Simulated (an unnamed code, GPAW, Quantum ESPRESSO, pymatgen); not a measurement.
# Which functional reproduces the cell of V3Ge?, part 2 of 2

A determination of V3Ge (Zeitschrift fuer Naturforschung, Teil A. Physikalische Chemie, Kosmophysik (2,1947-32,1977) 24 1134 1969; from the Crystallography Open Database) has the symmetry Pm-3n by its coordinates and, in the standard setting, a = 4.7800 Å; the temperature isn't stated. The entry comes from a compilation or from a paper whose title names another subject. Of 3 other database entries left by a screen for date, conditions and known doubts (one for each paper, copies merged, outliers from papers on other subjects dropped), 3 agree within 0.3 % on the edges; their volumes differ by -0.8 to +0.3 %. The edges are given to two decimals, so volume errors under about 0.3 % aren't resolved. The runs start from another database entry of the same phase, one of these (a = 4.7750 Å). The calculations give a static lattice, without the thermal and zero-point expansion that the measured cell holds, so a cell somewhat smaller than measured can be the better one. How near does each level of theory come, and at what cost?

Plane-wave DFT relaxations.

So far, conv a (Å): step 2 (PBEsol, the base run) 4.71; step 3 (LDA) 4.66.

### Step 4. r2SCAN

Level of this step: DFT, r2SCAN, plane waves, PAW files of the set soft_1, scalar-relativistic, ferromagnetic start, cell and ions relaxed at zero pressure, no thermal or zero-point expansion; PAW set soft_1 (unnamed code).

One rung up, r2SCAN tells covalent, metallic and weak bonds apart. The cutoff is 500 eV.

Contents of input.yaml:

```yaml
crystal:
  lattice:
    - [4.775, 0.0, 0.0]
    - [0.0, 4.775, 0.0]
    - [0.0, 0.0, 4.775]
  atoms:
    - { symbol: V, position: [0.25, 0.0, 0.5], spin: 2.0 }
    - { symbol: V, position: [0.5, 0.75, 0.0], spin: 2.0 }
    - { symbol: V, position: [0.75, 0.0, 0.5], spin: 2.0 }
    - { symbol: V, position: [0.5, 0.25, 0.0], spin: 2.0 }
    - { symbol: V, position: [0.0, 0.5, 0.75], spin: 2.0 }
    - { symbol: V, position: [0.0, 0.5, 0.25], spin: 2.0 }
    - { symbol: Ge, position: [0.0, 0.0, 0.0] }
    - { symbol: Ge, position: [0.5, 0.5, 0.5] }
magnetization:
  spin_polarized: true
kpoints:
  mp_grid: { grid: [7, 7, 7] }
scf:
  occupations: { method: fermi_dirac, width: 0.05 }
hamiltonian:
  xc: r2scan
  pseudopotentials: { kind: paw, paw: { folder: soft_1 } }
relax:
  f_tol: 0.01
  max_steps: 60
  cell: { stress_tol: 0.02 }
output:
  forces: true
  stress: true
```

Run with:

```sh
$ dft run input.yaml --threads 8 --pin off --max-ram 16384MiB --backend cpu --events-out ev --progress --plain --runs-dir out
```

Numbers of over 12 decimals in the logs are rounded to 6 here.

Output:

```text
[...]
Crystal: 8 atoms, lattice volume = 108.873 Å³
Basis set: ecut = 500 eV, 2777 PW (Γ), exchange–correlation on 144×144×144 points (64 copies of the dense FFT grid, shifted against one another)
Bands: 71, of which v1, the nominal top of the filled ones, is band 53 counted from 1 (52 counted from 0)
Symmetry: 48 space group operations
[...]
- [4.738587, 0, 0]
    - [0, 4.738587, 0.0]
    - [0, 0.0, 4.738587]
  atoms:
    - { symbol: V, position: [0.25, 0, 0.5] }
    - { symbol: V, position: [0.5, 0.75, 0] }
    - { symbol: V, position: [0.75, 0, 0.5] }
    - { symbol: V, position: [0.5, 0.25, 0] }
    - { symbol: V, position: [0, 0.5, 0.75] }
    - { symbol: V, position: [0, 0.5, 0.25] }
    - { symbol: Ge, position: [0, 0, 0] }
    - { symbol: Ge, position: [0.5, 0.5, 0.5] }
[key lines of the parts left out:]
SCF converged after 14 iterations
Magnetization: 0.8476 μB (53.4238 up, 52.5762 down)
Free energy (F): -26111.244625 eV
Fermi energy:    16.730088 eV
P = ⅓ Tr σ = -0.0036 GPa (-0.036 kbar)
```

It took 56 s on 8 threads of Arm Neoverse V1, shared host; peak memory 1.1 GiB.

The PAW files were generated with PBE; the program regenerates their frozen core for this functional.

Conventional cell: a = 4.7386 Å (-0.87 %); volume 13.300 Å³ an atom; total moment 0.85 μB a primitive cell.

r2SCAN: volume error -2.6 %, against -4.6 % for PBEsol; the edges move by 0.71 % at most. The moment changes too, from 0.00 to 0.85 μB, and moment and volume are coupled.

### Step 5. LDA (GPAW)

LDA is run once more in GPAW, as an independent check.

Contents of run.py:

```python
from ase import Atoms
from ase.constraints import FixSymmetry
from ase.filters import FrechetCellFilter
from ase.optimize import BFGS
from ase.parallel import parprint
from gpaw import GPAW, PW, FermiDirac

atoms = Atoms(["V", "V", "V", "V", "V", "V", "Ge", "Ge"],
              cell=[[4.775, 0.0, 0.0], [0.0, 4.775, 0.0], [0.0, 0.0, 4.775]],
              scaled_positions=[[0.25, 0.0, 0.5], [0.5, 0.75, 0.0], [0.75, 0.0, 0.5], [0.5, 0.25, 0.0], [0.0, 0.5, 0.75], [0.0, 0.5, 0.25], [0.0, 0.0, 0.0], [0.5, 0.5, 0.5]],
              magmoms=[2.0, 2.0, 2.0, 2.0, 2.0, 2.0, 0.0, 0.0],
              pbc=True)
atoms.calc = GPAW(mode=PW(700), xc="LDA", kpts={"size": (7, 7, 7), "gamma": True},
                  occupations=FermiDirac(0.05), convergence={"density": 1e-6}, maxiter=150, txt="gpaw.txt")
atoms.set_constraint(FixSymmetry(atoms))
opt = BFGS(FrechetCellFilter(atoms), trajectory="relax.traj")
done = opt.run(fmax=0.01, steps=60)
parprint("converged:", done)
parprint("cell:", atoms.cell.cellpar().round(5))
parprint("pressure (GPa): %.3f" % (-atoms.get_stress()[:3].mean() * 160.21766))
```

Run with:

```sh
$ OMP_NUM_THREADS=1 mpirun -n 8 gpaw python run.py > run.log
```

Output:

```text
Step     Time          Energy          fmax
BFGS:    0 --:--:--      -70.538021        1.079576
BFGS:    1 --:--:--      -70.585955        0.995307
BFGS:    2 --:--:--      -70.840810        0.086218
BFGS:    3 --:--:--      -70.842636        0.006068
converged: True
cell: [ 4.66698  4.66698  4.66698 90.      90.      90.     ]
pressure (GPa): -0.077
```

Conventional cell: a = 4.6670 Å (-2.36 %); volume 12.706 Å³ an atom; the starting moments died out.

LDA (GPAW): volume error -6.9 %, against -7.4 % for LDA; the edges move by 0.16 % at most.

### Step 6. r2SCAN+rVV10

A dispersion term is added to r2SCAN, to see how much it pulls the cell in. rVV10 is a nonlocal functional of the density, not a sum over atom pairs. The cutoff is 500 eV.

Changes to input.yaml since step 4:

```diff
@@ -23,2 +23,3 @@
   pseudopotentials: { kind: paw, paw: { folder: soft_1 } }
+  dispersion: rvv10
 relax:
```

Run with:

```sh
$ dft run input.yaml --threads 8 --pin off --max-ram 16384MiB --backend cpu --events-out ev --progress --plain --runs-dir out
```

Output:

```text
[...]
Crystal: 8 atoms, lattice volume = 108.873 Å³
Basis set: ecut = 500 eV, 2777 PW (Γ), exchange–correlation on 160×160×160 points (64 copies of the dense FFT grid, shifted against one another)
Bands: 71, of which v1, the nominal top of the filled ones, is band 53 counted from 1 (52 counted from 0)
Symmetry: 48 space group operations
[...]
- [4.726999, 0, 0]
    - [0, 4.726999, 0.0]
    - [0, 0.0, 4.726999]
  atoms:
    - { symbol: V, position: [0.25, 0, 0.5] }
    - { symbol: V, position: [0.5, 0.75, 0] }
    - { symbol: V, position: [0.75, 0, 0.5] }
    - { symbol: V, position: [0.5, 0.25, 0] }
    - { symbol: V, position: [0, 0.5, 0.75] }
    - { symbol: V, position: [0, 0.5, 0.25] }
    - { symbol: Ge, position: [0, 0, 0] }
    - { symbol: Ge, position: [0.5, 0.5, 0.5] }
[key lines of the parts left out:]
SCF converged after 14 iterations
Magnetization: 0.8465 μB (53.4232 up, 52.5768 down)
Free energy (F): -26104.515272 eV
Fermi energy:    16.857334 eV
P = ⅓ Tr σ = -0.0042 GPa (-0.042 kbar)
```

Wall time 67 s (8 threads); peak memory 1.2 GiB; 8.3 min of CPU time.

Conventional cell: a = 4.7270 Å (-1.11 %); volume 13.203 Å³ an atom; total moment 0.85 μB a primitive cell.

r2SCAN+rVV10: volume error -3.3 %, against -2.6 % for r2SCAN; the edges move by 0.24 % at most.

### Step 7. PBEsol-D3(BJ)

Semilocal functionals miss long-range dispersion, so an attractive term is added, which should shrink the cell.

Changes to input.yaml since step 6:

```diff
@@ -21,5 +21,5 @@
 hamiltonian:
-  xc: r2scan
-  pseudopotentials: { kind: paw, paw: { folder: soft_1 } }
-  dispersion: rvv10
+  xc: pbesol
+  pseudopotentials: { kind: paw, paw: { folder: soft_1 }, xc_functional: pbe }
+  dispersion: d3bj
 relax:
```

Output:

```text
[...]
Crystal: 8 atoms, lattice volume = 108.873 Å³
Basis set: ecut = 420 eV, 2103 PW (Γ), exchange–correlation on 64×64×64 points (8 copies of the dense FFT grid, shifted against one another)
Bands: 71, of which v1, the nominal top of the filled ones, is band 53 counted from 1 (52 counted from 0)
Symmetry: 48 space group operations
[...]
- [0, 4.645074, 0]
    - [0, 0, 4.645074]
  atoms:
    - { symbol: V, position: [0.25, 0, 0.500000] }
    - { symbol: V, position: [0.5, 0.75, 0] }
    - { symbol: V, position: [0.75, 0, 0.500000] }
    - { symbol: V, position: [0.5, 0.250000, 0] }
    - { symbol: V, position: [0, 0.500000, 0.75] }
    - { symbol: V, position: [0, 0.500000, 0.250000] }
    - { symbol: Ge, position: [0, 0, 0] }
    - { symbol: Ge, position: [0.5, 0.500000, 0.500000] }
[key lines of the parts left out:]
SCF converged after 6 iterations
Magnetization: 0.0000 μB (53.0000 up, 53.0000 down)
Free energy (F): -25827.020321 eV
Fermi energy:    17.795641 eV
P = ⅓ Tr σ = -0.0000 GPa (-0.000 kbar)
```

Run time: 30 s. Hardware: 8 threads; peak memory 0.83 GiB.

Conventional cell: a = 4.6451 Å (-2.82 %); volume 12.528 Å³ an atom; the starting moments died out.

PBEsol-D3(BJ): volume error -8.2 %, against -4.6 % for PBEsol; the edges move by 1.28 % at most.

### Step 8. Side by side

| run | Δa (%) | ΔV (%) | wall time |
| --- | --- | --- | --- |
| PBEsol | -1.56 | -4.6 | 23 s |
| LDA | -2.52 | -7.4 | 28 s |
| r2SCAN | -0.87 | -2.6 | 56 s |
| LDA (GPAW) | -2.36 | -6.9 | – |
| r2SCAN+rVV10 | -1.11 | -3.3 | 67 s |
| PBEsol-D3(BJ) | -2.82 | -8.2 | 30 s |

The unnamed code times are on 8 threads of Arm Neoverse V1, shared host.

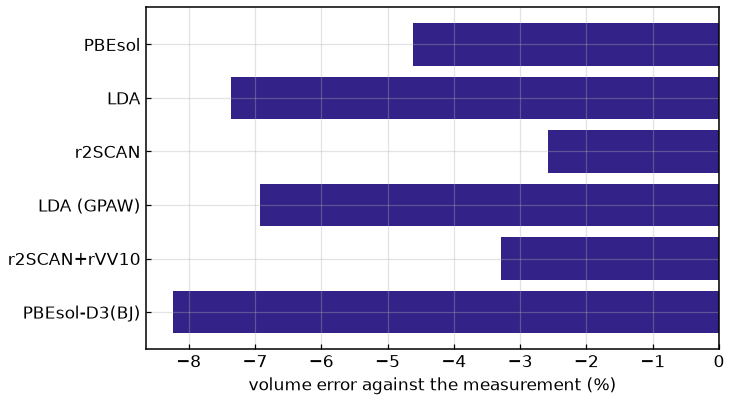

Volume error of each run; bars to the left are cells smaller than measured.

### Step 9. Summary of results

```json
{"measured volume": "13.652 Å³ an atom", "range over the levels shown, base settings": "-8.2 to -2.6 %", "a, r2SCAN": "4.7386 Å (measured 4.7800 Å)"}
```

Among the levels shown here at base settings, second runs of a level in another program or with other potentials apart, nearest the measured volume is r2SCAN (-2.6 %) and furthest PBEsol-D3(BJ) (-8.2 %). Thermal and zero-point motion add to the measured volume, from a few tenths of a percent in stiff or open networks to a few percent in soft salts, soft metals and crystals of the lightest elements, and a static lattice lacks it, so the fair target lies somewhat below the measured value, by an amount that wasn't calculated. The other entries differ from the reference by up to 0.8 % in volume. The order among levels that lie close together is therefore not settled, and convergence was looked at for the base level at most. PBEsol adds 2.8 points of volume to LDA, and both lie below the measurement. Dispersion changes the volume by -0.7 points in r2SCAN+rVV10 and -3.6 points in PBEsol-D3(BJ). Pairwise terms ignore metallic screening; in a metal they tend to overbind, and a gain from them may be a cancelling of errors. LDA (GPAW) lands +0.4 points from the LDA run in the unnamed code; its own cutoff and mesh weren't tested. All magnetic runs start ferromagnetic and no other order was tried. Where the real compound is an antiferromagnet or a paramagnet, as most 3d oxides, halides and chalcogenides are, the errors mix the functional with the wrong order and are no fair test of it. Among the unnamed-code levels shown, wall times run from 23 s (PBEsol) to 67 s (r2SCAN+rVV10); they depend on the number of relaxation steps and on a shared host as well as on the functional. The series held 19 more runs that this account leaves out, of which 6 used unsound settings on purpose. A further level at base settings is among them, so «nearest», «furthest» and the ranges hold for the levels shown alone.

[Logs are printed without paths, hosts, clocks, repeated set-up lines and the standing remarks that a program may print on its own settings, such as how far it seeks lower states.]

[Hosts, paths, dates, database ids (printed as entryN), source tags and the programs' standing remarks are cut or masked in the printed files.]

[Quantum ESPRESSO's closing line is left out.]

[This study's Quantum ESPRESSO runs used version 7.5.]
